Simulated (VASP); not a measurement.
# Lu: geometry relaxation (part 1 of 2)

System: Lu (Im-3m, 1 atom in the cell).
Method: Kohn-Sham DFT of a periodic cell, PBEsol, VASP PAW PBE potentials, recommended, no spin polarisation (VASP 6.6.1).

The structure derives from a Materials Project entry. It belongs to a series of runs on one base structure; here: pressure_gpa = 10.

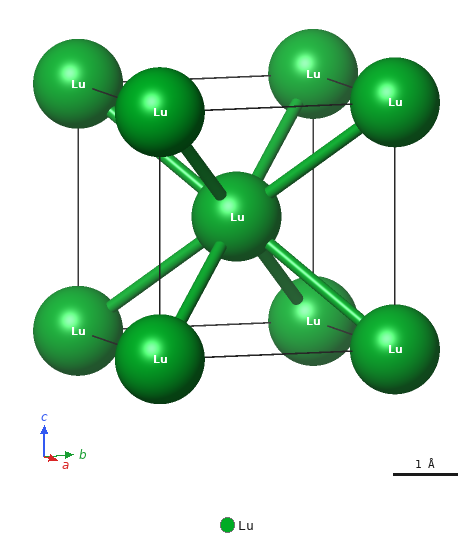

*The structure as given in the input (ball-and-stick view of the cell 2 times as large as that of the calculation, set on its symmetry axes, seen slightly off an axis).*

## INCAR
```
PREC = Accurate
ENCUT = 600
EDIFF = 1E-6
ISMEAR = -1
SIGMA = 0.05
LREAL = F
LASPH = T
NELM = 60
ALGO = Normal
ISIF = 3
LWAVE = F
LCHARG = F
GGA = PS
IBRION = 2
NSW = 60
EDIFFG = -0.01
PSTRESS = 100
```

## KPOINTS
```
regular mesh
0
Gamma
  10 10 10
```

## POSCAR
```
Lu
1.0
   -1.9541071088      1.9541071088      1.9541071088
    1.9541071088     -1.9541071088      1.9541071088
    1.9541071088      1.9541071088     -1.9541071088
Lu
1
Direct
    0.0000000000      0.0000000000      0.0000000000
```

Hardware: 1 thread of Intel Xeon (Emerald Rapids), 360 GiB of memory available, shared host.

Launched with:
```bash
cat potpaw_PBE.64/Lu/POTCAR > POTCAR
mpirun -np 1 vasp_std > vasp.out
```

## OSZICAR
```
N       E                     dE             d eps       ncg     rms          rms(c)
DAV:   1     0.851790363570E+02    0.85179E+02   -0.11595E+04  1864   0.570E+03
DAV:   2    -0.148088257554E+00   -0.85327E+02   -0.84329E+02  1600   0.366E+02
DAV:   3    -0.476767070978E+01   -0.46196E+01   -0.45876E+01  1944   0.723E+01
DAV:   4    -0.489909419422E+01   -0.13142E+00   -0.13138E+00  2144   0.963E+00
DAV:   5    -0.490148971722E+01   -0.23955E-02   -0.23950E-02  2080   0.122E+00    0.355E+00
DAV:   6    -0.481565100982E+01    0.85839E-01   -0.25329E-01  2280   0.873E+00    0.167E+00
DAV:   7    -0.479307566475E+01    0.22575E-01   -0.47411E-02  2256   0.180E+00    0.320E-01
DAV:   8    -0.479092334186E+01    0.21523E-02   -0.61377E-03  2232   0.892E-01    0.111E-01
DAV:   9    -0.479106417581E+01   -0.14083E-03   -0.64700E-04  1872   0.276E-01    0.473E-02
DAV:  10    -0.479106885591E+01   -0.46801E-05   -0.73112E-05  2240   0.629E-02    0.817E-03
DAV:  11    -0.479106936479E+01   -0.50889E-06   -0.42477E-06  1768   0.182E-02
   1 F= -.29281481E+01 E0= -.29183732E+01  d E =-.292815E+01
       N       E                     dE             d eps       ncg     rms          rms(c)
DAV:   1    -0.265403252994E+03   -0.26061E+03   -0.26367E+03  2264   0.304E+02    0.163E+02
DAV:   2    -0.290610079524E+03   -0.25207E+02   -0.14353E+04  1832   0.272E+03    0.560E+01
DAV:   3    -0.124771584742E+03    0.16584E+03   -0.47857E+02  1648   0.357E+02    0.276E+01
DAV:   4    -0.304627544402E+02    0.94309E+02   -0.13079E+02  2168   0.876E+01    0.218E+01
DAV:   5    -0.104169106550E+02    0.20046E+02   -0.19931E+01  1936   0.480E+01    0.181E+01
DAV:   6    -0.466592603529E+01    0.57510E+01   -0.17119E+01  1928   0.486E+01    0.513E+00
DAV:   7    -0.481574397747E+01   -0.14982E+00   -0.56031E-01  1864   0.117E+01    0.563E+00
DAV:   8    -0.454689507992E+01    0.26885E+00   -0.58979E+00  2192   0.365E+01    0.173E+00
DAV:   9    -0.445234389652E+01    0.94551E-01   -0.19100E-01  1896   0.116E+01    0.148E+00
DAV:  10    -0.441837374311E+01    0.33970E-01   -0.25664E-01  2072   0.129E+01    0.352E-01
DAV:  11    -0.441784844530E+01    0.52530E-03   -0.11194E-02  1616   0.836E-01    0.132E-01
DAV:  12    -0.441665933098E+01    0.11891E-02   -0.10414E-02  1568   0.224E+00    0.604E-02
DAV:  13    -0.441651534442E+01    0.14399E-03   -0.58197E-04  2016   0.481E-01    0.200E-02
DAV:  14    -0.441649854753E+01    0.16797E-04   -0.16666E-04  2024   0.281E-01    0.564E-03
DAV:  15    -0.441649783333E+01    0.71419E-06   -0.15528E-05  1944   0.579E-02    0.240E-03
DAV:  16    -0.441649783401E+01   -0.67848E-09   -0.87208E-07  1048   0.155E-02
   2 F= -.31133805E+01 E0= -.31051478E+01  d E =-.185232E+00
       N       E                     dE             d eps       ncg     rms          rms(c)
DAV:   1    -0.452842011820E+02   -0.40868E+02   -0.42358E+02  2480   0.198E+02    0.119E+02
DAV:   2    -0.226501924706E+00    0.45058E+02   -0.68786E+02  1792   0.226E+02    0.368E+01
DAV:   3    -0.303464963101E+01   -0.28081E+01   -0.21574E+01  1888   0.529E+01    0.261E+01
DAV:   4    -0.464054743374E+01   -0.16059E+01   -0.51649E+00  1736   0.295E+01    0.526E+00
DAV:   5    -0.465594148256E+01   -0.15394E-01   -0.15399E-01  1944   0.332E+00    0.461E+00
DAV:   6    -0.468703558924E+01   -0.31094E-01   -0.17150E-01  1672   0.520E+00    0.558E-01
DAV:   7    -0.468698144250E+01    0.54147E-04   -0.90669E-03  1944   0.989E-01    0.267E-01
DAV:   8    -0.468722865821E+01   -0.24722E-03   -0.49537E-04  1864   0.305E-01    0.886E-02
DAV:   9    -0.468727923259E+01   -0.50574E-04   -0.19061E-04  1592   0.168E-01    0.429E-02
DAV:  10    -0.468727925298E+01   -0.20395E-07   -0.17220E-05  1728   0.381E-02    0.481E-03
DAV:  11    -0.468727896693E+01    0.28605E-06   -0.59370E-07  1256   0.100E-02
   3 F= -.32067166E+01 E0= -.31978748E+01  d E =-.278568E+00
       N       E                     dE             d eps       ncg     rms          rms(c)
DAV:   1    -0.470602600357E+01   -0.18747E-01   -0.27571E-01  2512   0.591E+00    0.126E+00
DAV:   2    -0.468082770307E+01    0.25198E-01   -0.77459E-02  2528   0.472E+00    0.350E-01
DAV:   3    -0.467864939486E+01    0.21783E-02   -0.12869E-02  2616   0.770E-01    0.883E-02
DAV:   4    -0.467923496213E+01   -0.58557E-03   -0.10339E-03  2584   0.279E-01    0.971E-02
DAV:   5    -0.468013777870E+01   -0.90282E-03   -0.18147E-03  2816   0.361E-01    0.172E-02
DAV:   6    -0.468015258451E+01   -0.14806E-04   -0.29439E-05  1784   0.412E-02    0.131E-02
DAV:   7    -0.468017218775E+01   -0.19603E-04   -0.35705E-05  2792   0.481E-02    0.485E-03
DAV:   8    -0.468017378529E+01   -0.15975E-05   -0.19868E-06  1584   0.149E-02    0.597E-04
DAV:   9    -0.468017378097E+01    0.43256E-08   -0.37143E-07   872   0.441E-03
   4 F= -.32066698E+01 E0= -.31978736E+01  d E =-.278522E+00
       N       E                     dE             d eps       ncg     rms          rms(c)
DAV:   1    -0.469991224951E+01   -0.19738E-01   -0.15442E-01  2576   0.442E+00    0.979E-01
DAV:   2    -0.468560875094E+01    0.14303E-01   -0.43710E-02  2576   0.315E+00    0.249E-01
DAV:   3    -0.468457147303E+01    0.10373E-02   -0.70626E-03  2576   0.527E-01    0.782E-02
DAV:   4    -0.468490871860E+01   -0.33725E-03   -0.50295E-04  2592   0.206E-01    0.786E-02
DAV:   5    -0.468542435681E+01   -0.51564E-03   -0.10657E-03  2816   0.275E-01    0.175E-02
DAV:   6    -0.468543228234E+01   -0.79255E-05   -0.18395E-05  1688   0.316E-02    0.140E-02
DAV:   7    -0.468544391614E+01   -0.11634E-04   -0.27018E-05  2640   0.456E-02    0.305E-03
DAV:   8    -0.468544376206E+01    0.15407E-06   -0.87205E-07  1200   0.105E-02
   5 F= -.32067282E+01 E0= -.31978983E+01  d E =-.584531E-04
```

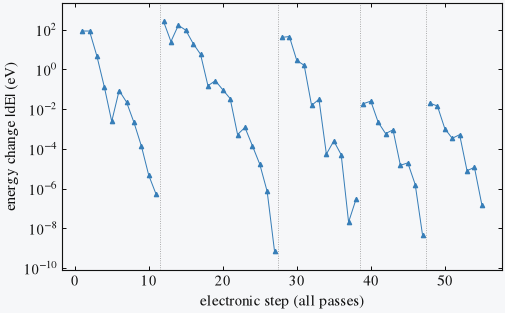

*Convergence of the self-consistent field: energy change |dE| against the electronic step. Each stretch between dotted lines is the SCF of one geometry step of a relaxation.*

The 5 ionic steps take 8 to 16 electronic steps each. The density is held fixed in the first few steps, and dE rises again when its update begins.

## Parts of OUTCAR
```
PREC = Accurate
   ENCUT = 600
   EDIFF = 1E-6
   ISMEAR = -1
   LREAL = F
   LASPH = T
   NELM = 60
   ISIF = 3
   GGA = PS
   IBRION = 2
   NSW = 60
   EDIFFG = -0.01
   PSTRESS = 100

 ion  position               nearest neighbor table
   1  0.000  0.000  0.000-

  LATTYP: Found a body centered cubic cell.
 ALAT       =     3.9082142176

  Lattice vectors:

 A1 = (  -1.9541071088,   1.9541071088,   1.9541071088)
 A2 = (   1.9541071088,  -1.9541071088,   1.9541071088)
 A3 = (   1.9541071088,   1.9541071088,  -1.9541071088)

Analysis of symmetry for initial positions (statically):
=====================================================================
 Subroutine PRICEL returns:
 Original cell was already a primitive cell.

 Routine SETGRP: Setting up the symmetry group for a
 body centered cubic supercell.

 Subroutine GETGRP returns: Found 48 space group operations
 (whereof 48 operations were pure point group operations)
 out of a pool of 48 trial point group operations.

The static configuration has the point symmetry O_h .

Analysis of symmetry for dynamics (positions and initial velocities):
=====================================================================
 Subroutine PRICEL returns:
 Original cell was already a primitive cell.

 Routine SETGRP: Setting up the symmetry group for a
 body centered cubic supercell.

 Subroutine GETGRP returns: Found 48 space group operations
 (whereof 48 operations were pure point group operations)
 out of a pool of 48 trial point group operations.

The dynamic configuration has the point symmetry O_h .

 Subroutine INISYM returns: Found 48 space group operations
 (whereof 48 operations are pure point group operations),
 and found     1 'primitive' translations

----------------------------------------------------------------------------------------

                                     Primitive cell

  volume of cell :      29.8473

  direct lattice vectors                    reciprocal lattice vectors
    -1.954107109  1.954107109  1.954107109     0.000000000  0.255871338  0.255871338
     1.954107109 -1.954107109  1.954107109     0.255871338  0.000000000  0.255871338
     1.954107109  1.954107109 -1.954107109     0.255871338  0.255871338  0.000000000

  length of vectors
     3.384612796  3.384612796  3.384612796     0.361856716  0.361856716  0.361856716

  position of ions in fractional coordinates (direct lattice)
     0.000000000  0.000000000  0.000000000

  ion indices of the primitive-cell ions
   primitive index   ion index
                 1           1

----------------------------------------------------------------------------------------

 KPOINTS: regular mesh

Automatic generation of k-mesh.
 Grid dimensions read from file:
 generate k-points for:   10   10   10

 Generating k-lattice:

  Cartesian coordinates                     Fractional coordinates (reciprocal lattice)
     0.000000000  0.025587134  0.025587134     0.100000000  0.000000000  0.000000000
     0.025587134  0.000000000  0.025587134     0.000000000  0.100000000  0.000000000
     0.025587134  0.025587134  0.000000000     0.000000000  0.000000000  0.100000000

  Length of vectors
     0.036185672  0.036185672  0.036185672

  Shift w.r.t. Gamma in fractional coordinates (k-lattice)
     0.000000000  0.000000000  0.000000000

 Subroutine IBZKPT returns following result:
 ===========================================

 Found     47 irreducible k-points:

 Following reciprocal coordinates:
            Coordinates               Weight
  0.000000  0.000000  0.000000      1.000000
  0.100000  0.000000  0.000000     12.000000
  0.200000  0.000000  0.000000     12.000000
  0.300000  0.000000  0.000000     12.000000
  0.400000  0.000000  0.000000     12.000000
  0.500000  0.000000  0.000000      6.000000
  0.100000  0.100000  0.000000     24.000000
  0.200000  0.100000  0.000000     48.000000
  0.300000  0.100000  0.000000     48.000000
  0.400000  0.100000 -0.000000     48.000000
  0.200000  0.200000  0.000000     24.000000
  0.300000  0.200000 -0.000000     48.000000
  0.400000  0.200000 -0.000000     24.000000
  0.300000  0.300000  0.000000     24.000000
  0.100000  0.100000  0.100000      8.000000
  0.200000  0.100000  0.100000     24.000000
  0.300000  0.100000  0.100000     24.000000
  0.400000  0.100000  0.100000     12.000000
 -0.100000  0.100000  0.100000      6.000000
  0.200000  0.200000  0.100000     24.000000
  0.300000  0.200000  0.100000     48.000000
 -0.200000  0.200000  0.100000     24.000000
  0.300000  0.300000  0.100000      8.000000
 -0.300000  0.300000  0.100000     24.000000
 [... further k-points ...]
   k-points           NKPTS =     47   k-points in BZ     NKDIM =     47   number of bands    NBANDS=     16
   number of dos      NEDOS =    301   number of ions     NIONS =      1
   total plane-waves  NPLWV =  21952
   dimension x,y,z NGX =    28 NGY =   28 NGZ =   28
   dimension x,y,z NGXF=    56 NGYF=   56 NGZF=   56
   ions per type =               1
   NGX,Y,Z   is equivalent  to a cutoff of  13.75, 13.75, 13.75 a.u.
   NGXF,Y,Z  is equivalent  to a cutoff of  27.51, 27.51, 27.51 a.u.
 SYSTEM =  unknown system
   PREC   = accura    normal or accurate (medium, high low for compatibility)
   ISTART =      0    job   : 0-new  1-cont  2-samecut
   ICHARG =      2    charge: 1-file 2-atom 10-const
   ISPIN  =      1    spin polarized calculation?
   LNONCOLLINEAR =      F non collinear calculations
   LSORBIT =      F    spin-orbit coupling
   LASPH  =      T    aspherical Exc in radial PAW
   ENCUT  =  600.0 eV  44.10 Ry    6.64 a.u.   6.76  6.76  6.76*2*pi/ulx,y,z
   NELM   =     60;   NELMIN=  2; NELMDL= -5     # of ELM steps
   EDIFF  = 0.1E-05   stopping-criterion for ELM
   LREAL  =      F    real-space projection
   EDIFFG = -.1E-01   stopping-criterion for IOM
   NSW    =     60    number of steps for IOM
   IBRION =      2    ionic relax: 0-MD 1-quasi-New 2-CG
   NFREE  =      1    steps in history (QN), initial steepest desc. (CG)
   ISIF   =      3    stress and relaxation
   ISYM   =      2    0-nonsym 1-usesym 2-fastsym
   POTIM  = 0.5000    time-step for ionic-motion
   TEBEG  =    0.0;   TEEND  =   0.0 temperature during run
   PSTRESS=  100.0 pullay stress
   NELECT =      25.0000    total number of electrons
   NUPDOWN=      -1.0000    fix difference up-down
   EMIN   =  10.00;   EMAX   =-10.00  energy-range for DOS
   EFERMI =   0.00;   METHOD = LEGACY
   ISMEAR =    -1;   SIGMA  =   0.05  broadening in eV -4-tet -1-fermi 0-gaus
   EFERMI_NEDOS =   21; number of points for ismear=-14 and -15
   IALGO  =     38    algorithm
   IMIX   =      4    mixing-type and parameters
     AMIX     =   0.40;   BMIX     =  1.00
     AMIX_MAG =   1.60;   BMIX_MAG =  1.00
  volume/ion in A,a.u.               =      29.85       201.42
  Fermi-wavevector in a.u.,A,eV,Ry     =   1.543191  2.916209 32.401456  2.381440
  Thomas-Fermi vector in A             =   2.648889
   LORBIT       =      0    0 simple, 1 ext, 2 COOP (PROOUT), +10 PAW based schemes
   GGA     = PS    functional components
   LHFCALC =     F    Hartree Fock is set to
   AEXX    =    0.0000 exact exchange contribution
   IVDW    =     0    specifies the selected vdW correction
   LEPSILON=     F    determine dielectric tensor
   LRPA    =     F    only Hartree local field effects (RPA)
 conjugate gradient relaxation of ions
 non-spin polarized calculation
  energy-cutoff  :      600.00
  volume of cell :       29.85
 maximum number of plane-waves:      1007
   NGX = 13   NGY = 13   NGZ = 13

--------------------------------------- Ionic step        1  -------------------------------------------

 number of electron      24.9999996 magnetization

 Free energy of the ion-electron system (eV)
  ---------------------------------------------------
  ext. energy  EPLUGINS =         0.00000000
  ---------------------------------------------------
  free energy    TOTEN  =        -4.79106936 eV

  energy without entropy =       -4.77151950  energy(sigma->0) =       -4.78129443

 E-fermi :   2.1304     XC(G=0): -10.6624     alpha+bet : -8.3549

 val. band max:        2.1201966727   @ k =   0.2000   0.2000   0.1000
 cond. band min:       2.1469351156   @ k =   0.3000   0.2000   0.1000
 fundamental gap:      0.0267384429
 Fermi energy:         2.1303988128

 k-point     1 :       0.0000    0.0000    0.0000
  band No.  band energies     occupation
      1     -54.3105      2.00000
      2     -24.7350      2.00000
      3     -24.7350      2.00000
      4     -24.7350      2.00000
      5      -3.9645      2.00000
      6      -3.0458      2.00000
      7      -3.0458      2.00000
      8      -3.0458      2.00000
      9      -2.9561      2.00000
     10      -2.9561      2.00000
     11      -2.9561      2.00000
     12      -2.9413      2.00000
     13       4.1948      0.00000
     14       4.1948      0.00000
     15       4.1948      0.00000
     16       6.4071      0.00000

 k-point     2 :       0.1000    0.0000    0.0000
  band No.  band energies     occupation
      1     -54.3078      2.00000
      2     -24.7808      2.00000
      3     -24.7497      2.00000
      4     -24.7350      2.00000
      5      -3.6809      2.00000
      6      -3.0434      2.00000
      7      -3.0410      2.00000
      8      -3.0402      2.00000
      9      -2.9613      2.00000
     10      -2.9591      2.00000
     11      -2.9583      2.00000
     12      -2.9475      2.00000
     13       3.9849      0.00000
     14       4.0755      0.00000
     15       4.4809      0.00000
     16       6.1143      0.00000

 k-point     3 :       0.2000    0.0000    0.0000
  band No.  band energies     occupation
      1     -54.3007      2.00000
      2     -24.8985      2.00000
      3     -24.7881      2.00000
      4     -24.7352      2.00000
      5      -3.0383      2.00000
      6      -3.0277      2.00000
      7      -3.0249      2.00000
      8      -2.9782      2.00000
      9      -2.9740      2.00000
     10      -2.9627      2.00000
     11      -2.9508      2.00000
     12      -2.8865      2.00000
     13       3.4993      0.00000
     14       3.5418      0.00000
     15       5.3134      0.00000
     16       5.9252      0.00000

 k-point     4 :       0.3000    0.0000    0.0000
  band No.  band energies     occupation
      1     -54.2918      2.00000
      2     -25.0399      2.00000
      3     -24.8351      2.00000
      4     -24.7354      2.00000
      5      -3.0352      2.00000
      6      -3.0121      2.00000
      7      -3.0049      2.00000
      8      -3.0028      2.00000
      9      -2.9843      2.00000
     10      -2.9648      2.00000
     11      -2.9503      2.00000
     12      -1.7742      2.00000
     13       2.8409      0.00000
     14       2.9891      0.00000
     15       6.1294      0.00000
     16       6.6320      0.00000
```
